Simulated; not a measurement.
# TiAl: two normal modes frozen in, part 3 of 3

A grid of calculations on TiAl (P4/mmm, No. 123; 2 atoms in the cell), to see where the energy is lowest and how it rises around there.

DFT PBE, scalar-relativistic, plane waves, PAW. Earlier steps stand in the parts before.

## 15. Energy over the grid

25 points were computed, 56 more follow by symmetry. Energies in meV, from the relaxed high-symmetry cell:

| amplitude of mode 6 (301 cm⁻¹), largest displacement (Å) ↓, amplitude of mode 4 (262 cm⁻¹), largest displacement (Å) → | −0.168 | −0.126 | −0.084 | −0.042 | 0.000 | 0.042 | 0.084 | 0.126 | 0.168 |
| --- | --- | --- | --- | --- | --- | --- | --- | --- | --- |
| 0.146 | 322 | 249 | 196 | 164 | 153 | 164 | 196 | 249 | 322 |
| 0.110 | 244 | 175 | 126 | 95 | 85 | 95 | 126 | 175 | 244 |
| 0.073 | 190 | 124 | 76 | 47 | 38 | 47 | 76 | 124 | 190 |
| 0.036 | 158 | 94 | 47 | 19 | 9 | 19 | 47 | 94 | 158 |
| 0.000 | 148 | 84 | 37 | 9 | 0 | 9 | 37 | 84 | 148 |
| −0.036 | 158 | 94 | 47 | 19 | 9 | 19 | 47 | 94 | 158 |
| −0.073 | 190 | 124 | 76 | 47 | 38 | 47 | 76 | 124 | 190 |
| −0.110 | 244 | 175 | 126 | 95 | 85 | 95 | 126 | 175 | 244 |
| −0.146 | 322 | 249 | 196 | 164 | 153 | 164 | 196 | 249 | 322 |

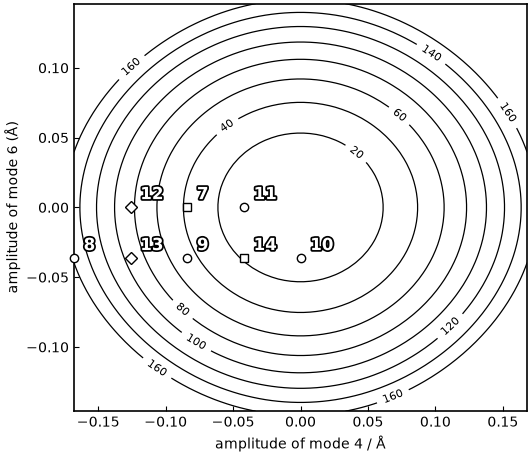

The map; numbers mark the steps of this session that print a point's run. In the figure: contour lines labelled in meV. Between grid points the surface is interpolated.

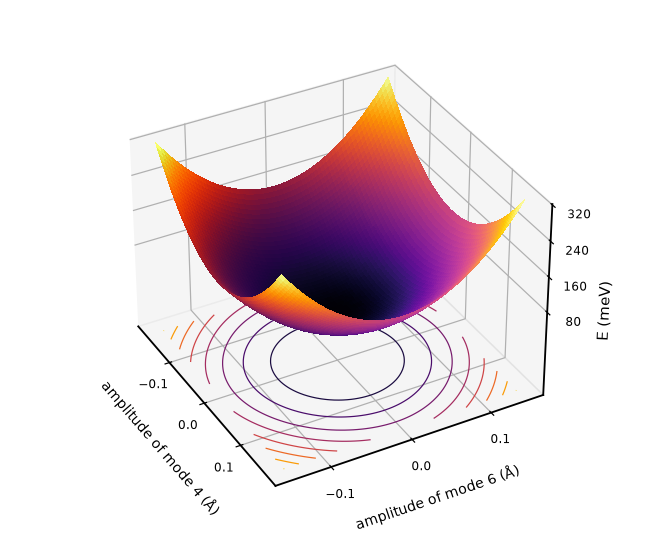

The same map in relief. The picture shows a relief with its contours projected below.

The largest force on an atom (eV/Å) at each point:

```csv
"amplitude of mode 6 (301 cm⁻¹), largest displacement (Å) ↓, amplitude of mode 4 (262 cm⁻¹), largest displacement (Å) →",−0.168,−0.126,−0.084,−0.042,0.000,0.042,0.084,0.126,0.168
0.146,2.01,1.77,1.57,1.43,1.38,1.43,1.57,1.77,2.01
0.110,1.65,1.42,1.21,1.06,1.01,1.06,1.21,1.42,1.65
0.073,1.37,1.12,0.90,0.73,0.66,0.73,0.90,1.12,1.37
0.036,1.17,0.92,0.67,0.44,0.33,0.44,0.67,0.92,1.17
0.000,1.10,0.84,0.57,0.29,0.00,0.29,0.57,0.84,1.10
−0.036,1.17,0.92,0.67,0.44,0.33,0.44,0.67,0.92,1.17
−0.073,1.37,1.12,0.90,0.73,0.66,0.73,0.90,1.12,1.37
−0.110,1.65,1.42,1.21,1.06,1.01,1.06,1.21,1.42,1.65
−0.146,2.01,1.77,1.57,1.43,1.38,1.43,1.57,1.77,2.01
```

## 16. What came out

What follows sums up all 3 parts. Changes of volume or cell count from the first structure of part 1.

| quantity | value |
| --- | --- |
| relaxed cell | a = 2.822 Å, b = 2.822 Å, c = 4.077 Å, α = 90.00°, β = 90.00°, γ = 90.00° |
| space group (0.01 Å) | P4/mmm (No. 123) |
| volume | 16.23 Å³/atom |
| lowest point | (0.000 Å, 0.000 Å), 0 meV |
| highest computed point | (−0.168 Å, −0.146 Å), 322 meV above the lowest |
| modes | 6 from 0 to 301 cm⁻¹ |
| largest force on an atom (eV/Å) | 0.00 at (0.000 Å, 0.000 Å) to 2.01 at (−0.168 Å, −0.146 Å); 0.00 at the lowest point |
| time for all points | 7.7 min on 1 thread, shared host |

What this shows: The cell shrank by 0.7 % in volume on relaxing. The start is a reported cell, which holds thermal expansion that this zero-temperature run lacks. The cell is stable against its own zone-centre modes, which says nothing of other wave vectors. The lowest computed point is at (0.000 Å, 0.000 Å), which is the relaxed high-symmetry cell itself. No other kind of well shows on this grid. The highest computed point, (−0.168 Å, −0.146 Å), lies 322 meV above the lowest. Round the minimum the two coordinates are nearly uncoupled. With the other coordinates free, the energies away from the reference would be the same or lower.

Hardware used for the timed run behind this: one thread of Intel Xeon 6975P-C (Granite Rapids). The machine was shared with other jobs. The program was a development build.
